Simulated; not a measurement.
# Charge state 0 of C_Ga in GaN (P6_3mc), part 2 of 2

Aim: the structure, spin and electronic states of C_Ga in GaN (P6_3mc) with charge 0. The model is a cell of 72 host atoms with 1 Ga taken out and 1 C put in.

Plane-wave PAW DFT, r2SCAN; relaxation and single points of a defect supercell.

So far. Step 2 (Relaxing the atoms, r2SCAN): Among the atoms that came to bonding distance: N11–C34 1.49 Å (from 1.95); N40–C34 1.49 Å (from 1.95); N43–C34 1.49 Å (from 1.95).

**3. Single point**

Level of this step: plane-wave PAW DFT, r2SCAN; single point of a neutral defect supercell on the structure relaxed with r2SCAN; PAW set soft_1.

Defect states can disperse in a cell of this size, so the energy is taken again at a 2×2×2 shifted mesh, on the relaxed structure. This run also reports how far each state near the gap is spread, and the spin density at the nuclei.

The sampling is now a 2×2×2 shifted mesh.

q0_M1.point/input.yaml

```yaml
crystal:
  checkpoint: "../q0_M1.relax.run"
  host: checkpoint
basis:
  ecutwfc: 500
  xc_grid: 2
hamiltonian:
  xc: r2scan
  pseudopotentials: { kind: paw, paw: { folder: soft_1 } }
kpoints:
  mp_grid: { grid: [2, 2, 2], shift: [0.5, 0.5, 0.5] }
magnetization:
  spin_polarized: true
  initial_magnetization: 1
  spin_locking: { lock_magnetization: hard }
scf:
  occupations: { method: fermi_dirac, width: 0.01 }
  max_iter: 100
output:
  forces: true
  eigenvalues: true
  charged_corrections:
    epsilon: [5.83, 5.83, 6.02]
    static_epsilon: [10.1, 10.1, 11.19]
    defect_position: [0.444444, 0.555556, 0.499553]
  eigenstates: { localisation: true }
  populations: true
  efg: {}
checkpoint:
  read: "../q0_M1.relax.run"
  write: "../q0_M1.point.run"
  compress: false
  write_wavefunctions: false
  write_every: 100000
```

The run is started by

```sh
$ dft run input.yaml --threads 8 --pin off --max-ram 15073MiB --backend cpu --events-out ev --progress --plain --runs-dir out
```

Numbers of over 12 decimals in the logs are rounded to 6 here.

The log of the run:

```text
[...]
crystal.checkpoint: the structure is that of <dir>, a `relax` run, at its step 11: its result, under r2scan at a charge of 0 e; 72 atoms read, 0 with a starting moment; crystal.structure_sha256 for this input is
[...]
Crystal: 72 atoms, lattice volume = 818.845 Å³
Basis set: ecut = 500 eV, 20899 PW (Γ), exchange–correlation on 144×144×160 points (8 copies of the dense FFT grid, shifted against one another)
Bands: 392, of which v1, the nominal top of the filled ones, is band 320 counted from 1 (319 counted from 0)
Symmetry: 1 space group operations
[...]
k-points: 4 of 8 (time reversal used)
[...]
Stability of the state it starts from, as read at its close in the collinear treatment: not read, because the mixer in use, unlike msr1, does not test its closes by its own steps (another_mixer); its run was given moments
Starting moments: Σ|m| = 1 μB on 72 of 72 sites; this step starts from the density that it was given
[...]
SCF iter  10: F=-146805.293510 eV  HF=-146805.293510 eV  |F-HF|=8.64e-9  |Δ(HF+E_count)|=   3.17e-8  Δρ=1.30e-6 (↑1.30e-6 ↓1.21e-6)  dr2=2.53e-8  dr2_τ=1.90e-10  dr2_m=5.50e-10  M=1.000 μB ∫|m|=1.197 μB  ethr=1.47e-11  ⟨swp⟩=3.8  Hψ=8548  notcnv=0
SCF 1 converged in 10 iterations: F = -146805.293510 eV  dr2 = 2.53e-8
[...]
this state was not tested for a lower state beside it, because the mixer in use, unlike msr1, does not test its closes by its own steps (another_mixer; see scf.mixing.algorithm and scf.lower_state_search)
SCF converged after 10 iterations
Magnetization: 1.0000 μB (320.0000 up, 319.0000 down)
Absolute magnetization: 1.1932 μB (∫|ρ↑−ρ↓|, with the PAW one-centre terms)
[...]
Per-site moments (μB) at R_I (Å): [(-3.2482912940827826e-5, 0.801720), (0.00292564, 0.796866), (0.00416712, 0.796866), [... 69 left out ...]
Free energy (F): -146805.293510 eV
[...]
Internal energy: -146805.293510 eV  (E = F + TS)
E sigma→0 (E₀):  -146805.293510 eV
Fermi energy:    11.976294 (↑ 11.986623, ↓ 11.048787) eV
[...]
--- Forces (eV/Å), atoms counted from 1 ---
  atom   1  Ga    -0.01248270     0.00354563    -0.00782836
  atom   2  Ga     0.02920046    -0.00763660    -0.01151620
  [... 6 atoms left out ...]
  atom   9  Ga    -0.00556818    -0.00728418    -0.01400031
  [... 1 atom left out ...]
  atom  11  N      0.09287892     0.00059394     0.09539634
  [... 22 atoms left out ...]
  atom  34  C     -0.17089043     0.09496600    -0.02580939
  atom  35  N      0.07601990    -0.03779154    -0.00574741
  [... 1 atom left out ...]
  atom  37  Ga     0.00547130    -0.00676583     0.01870846
  [... 2 atoms left out ...]
  atom  40  N     -0.01537630     0.01471921    -0.14849086
  atom  41  Ga     0.00244041     0.00846783    -0.01009226
  [... 1 atom left out ...]
  atom  43  N      0.04080354    -0.07848279     0.10389425
  [... 22 atoms left out ...]
  atom  66  Ga     0.01826974    -0.02587515    -0.01592563
  [... 6 atoms left out ...]
  max |Σ_I F_I| component: 4.50e-3 eV/Å
--- PAW observables at the nuclei: V_zz in 10²¹ V/m², potentials from the cell's mean, atoms counted from 1 ---
  [... 2 lines on atoms farther from the defect left out ...]
  atom   2  Ga V_zz =    -5.811216   η = 0.8448   by run symmetry: allowed
            electrostatic potential = -4134.588905 V   contact ρ = 191346.028875 e/Å³   contact ρ_s (e/Å³): all electrons +0.525248, valence +0.515477
  [... 12 lines on atoms farther from the defect left out ...]
  atom   9  Ga V_zz =    +4.838651   η = 0.7479   by run symmetry: allowed
[...]
atom  11  N  V_zz =    +5.532359   η = 0.2314   by run symmetry: allowed
[...]
atom  34  C  V_zz =    -4.440172   η = 0.0229   by run symmetry: allowed
[...]
atom  35  N  V_zz =    -4.101571   η = 0.0958   by run symmetry: allowed
[...]
atom  37  Ga V_zz =    -5.923424   η = 0.5827   by run symmetry: allowed
[...]
atom  40  N  V_zz =    +5.539370   η = 0.2613   by run symmetry: allowed
[...]
atom  41  Ga V_zz =    +4.851422   η = 0.7435   by run symmetry: allowed
[...]
atom  43  N  V_zz =    +5.533714   η = 0.2297   by run symmetry: allowed
[...]
atom  66  Ga V_zz =    -5.809412   η = 0.8517   by run symmetry: allowed
[...]
--- Band table (eV; the first three rows and the last of 8) ---
[...]
[... further k-points left out ...]
--- Löwdin populations: 72 sites ---
  site symbol       q [e]    m [muB]
     0     Ga     12.1521     0.0000
     1     Ga     12.1501     0.0124
  [... 6 atoms left out ...]
     8     Ga     12.1582     0.0099
  [... 1 atom left out ...]
    10      N      5.5718    -0.0109
  [... 22 atoms left out ...]
    33      C      3.7383     0.7127
    34      N      5.8516     0.0386
  [... 1 atom left out ...]
    36     Ga     12.1614     0.0421
  [... 2 atoms left out ...]
    39      N      5.5687    -0.0305
    40     Ga     12.1582     0.0099
  [... 1 atom left out ...]
    42      N      5.5718    -0.0108
  [... 22 atoms left out ...]
    65     Ga     12.1500     0.0123
  [... 6 atoms left out ...]
  spilling = 0.001820 (of n_electrons = 639.000000)
```

It took 7.1 min on 8 threads of Arm Neoverse N1, shared host; peak memory 11 GiB; 51 min of CPU time.

Under r2SCAN at a 2×2×2 shifted mesh the largest force component on this structure is 0.17 eV/Å, so it isn't at rest in these settings.

States next to the filling edge at the first k-point, on the run's own zero (eigenstates.tsv). The participation number counts the atoms that a state is spread over, of 72; bands count from 0.

| spin | band | energy (eV) | occupation | participation | largest share on | share |
| --- | --- | --- | --- | --- | --- | --- |
| down | 313 | 8.646 | 1.00 | 43.3 | N8 | 0.04 |
| down | 314 | 8.685 | 1.00 | 40.7 | N35 | 0.05 |
| down | 315 | 8.785 | 1.00 | 32.2 | N35 | 0.08 |
| down | 316 | 8.884 | 1.00 | 40.0 | N52 | 0.05 |
| down | 317 | 8.948 | 1.00 | 41.3 | N35 | 0.06 |
| down | 318 | 9.753 | 1.00 | 3.0 | N35 | 0.57 |
| down | 319 | 12.989 | 0.00 | 65.4 | N51 | 0.03 |
| down | 320 | 13.370 | 0.00 | 14.6 | C34 | 0.23 |
| down | 321 | 13.628 | 0.00 | 42.0 | C34 | 0.08 |
| down | 322 | 13.965 | 0.00 | 59.7 | C34 | 0.04 |
| down | 323 | 14.028 | 0.00 | 54.4 | Ga41 | 0.04 |
| up | 314 | 8.670 | 1.00 | 40.5 | N51 | 0.05 |
| up | 315 | 8.775 | 1.00 | 32.3 | N35 | 0.08 |
| up | 316 | 8.869 | 1.00 | 39.0 | N52 | 0.05 |
| up | 317 | 8.940 | 1.00 | 42.0 | N35 | 0.05 |
| up | 318 | 9.653 | 1.00 | 3.5 | N35 | 0.52 |
| up | 319 | 11.609 | 1.00 | 5.3 | C34 | 0.41 |
| up | 320 | 12.953 | 0.00 | 63.1 | Ga37 | 0.03 |
| up | 321 | 13.493 | 0.00 | 40.9 | Ga9 | 0.05 |
| up | 322 | 13.885 | 0.00 | 60.9 | Ga37 | 0.03 |
| up | 323 | 13.982 | 0.00 | 51.4 | N11 | 0.04 |
| up | 324 | 14.137 | 0.00 | 64.3 | Ga69 | 0.03 |

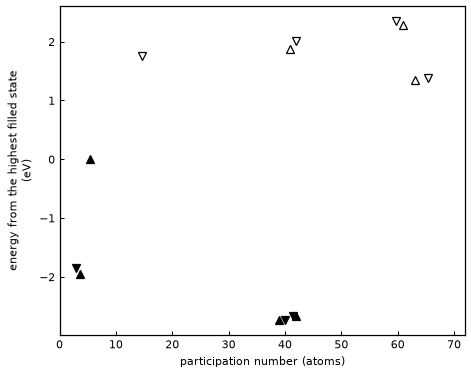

States next to the filling edge at the first k-point: energy against spread. Filled marks are occupied, open marks empty; triangles up and down are the spins.

Under r2SCAN at the first k-point of a 2×2×2 shifted mesh, the highest filled state is spin up, spread over 5 of 72 atoms, and the lowest empty one, 1.34 eV above it, is spin up, spread over 63 of 72 atoms.

Valence electrons by atom (Löwdin), nearest atoms first, with the excess over far atoms of the same element, which can also hold differences between inequivalent host sites (the log counts sites from 0):

| atom | distance from the centre (Å) | electrons | excess |
| --- | --- | --- | --- |
| C34 | 0.45 | 3.738 | - |
| N11 | 1.61 | 5.572 | -0.245 |
| N43 | 1.61 | 5.572 | -0.245 |
| N40 | 1.63 | 5.569 | -0.248 |
| N35 | 2.17 | 5.852 | 0.035 |
| Ga37 | 3.02 | 12.161 | 0.009 |
| Ga9 | 3.07 | 12.158 | 0.006 |
| Ga41 | 3.07 | 12.158 | 0.006 |

The largest moments in the atoms' spheres: C34 0.34, N35 0.03, N40 -0.01, Ga37 0.01, N27 0.01, N59 0.01 μB.

Isotropic hyperfine couplings from the contact spin densities (Fermi contact term with core polarisation, no dipolar part), the largest:

| atom | isotope | distance from the centre (Å) | contact spin density (e/Å³) | A (MHz) |
| --- | --- | --- | --- | --- |
| Ga37 | 69Ga | 3.02 | 2.41 | 384.5 |
| C34 | 13C | 0.45 | 1.56 | 260.3 |
| Ga42 | 69Ga | 3.18 | 1.53 | 243.5 |
| Ga10 | 69Ga | 3.18 | 1.53 | 243.3 |
| Ga13 | 69Ga | 3.15 | 0.674 | 107.5 |
| Ga45 | 69Ga | 3.15 | 0.674 | 107.4 |
| Ga2 | 69Ga | 3.10 | 0.525 | 83.7 |
| Ga66 | 69Ga | 3.11 | 0.522 | 83.2 |
| Ga9 | 69Ga | 3.07 | 0.452 | 72.1 |
| Ga41 | 69Ga | 3.07 | 0.450 | 71.7 |

From the caveats of place-levels on the r2SCAN run of this state at a 2×2×2 shifted mesh, each cut to its opening words:

- charge 0 (1 μB): the far atoms show a dipole or second moment of the defect's charge, for which the correction takes or leaves out 0.052 eV: further moments aren't read, and [...]
- charge 0 (1 μB): its displacements don't fall off away from the defect: farther atoms stand 0.025 Å off the host's places
- charge 0 (1 μB): flagged: stability check not made

**4. What came out**

```
charge                                                                 : 0
total moment                                                           : 1.00 μB, locked in the input
energy gained in the first finished relaxation of this state as set up : 3.89 eV, from the randomly displaced start
largest displacement from the ideal sites                              : 0.46 Å
neighbours of C34                                                      : N 1.49, N 1.49, N 1.49, N 2.62, Ga 2.82, Ga 2.82 Å
move of C34 off its site                                               : 0.46 Å
highest filled state at the first k-point                              : spin up, spread over 5 of 72 atoms
lowest empty state at the first k-point                                : 1.34 eV above it, spin up, spread over 63 of 72 atoms
```

**Reading.** At charge 0 the cell relaxes by 3.89 eV from its start (a figure that depends in part on that start) in its first finished relaxation; after the last one (r2SCAN) atoms stand up to 0.46 Å from the ideal sites; at the first k-point the highest filled state is spread over 5 of 72 atoms and the lowest empty one lies 1.34 eV above it. place-levels (r2SCAN) holds charge 0 at 1 μB, and puts (+1/0) at 2.42 eV and (0/−1) at 3.77 eV above the valence top, with a gap of 2.35 eV. The energy fell by 3.889 eV from the randomly displaced start; against the sites as typed, C34 ends farthest off, by 0.46 Å, once the mean shift is taken out. Keep in mind: r2SCAN makes the gap too small and tends to spread out bound carriers; force components of up to 0.17 eV/Å remain in a run at the final settings.

[Logs are printed without paths, hosts, clocks, repeated set-up lines and the standing remarks that a program may print on its own settings, such as how far it seeks lower states.]

[Hosts, paths, dates, database ids (printed as entryN), source tags and the programs' standing remarks are cut or masked in the printed files.]

[A defect's name tells the site on which it was built; relaxed atoms can leave that site.]

[For some hosts the program warned that the k-mesh of the response run may be too coarse for force constants and the static dielectric constant; such warnings are not shown here.]
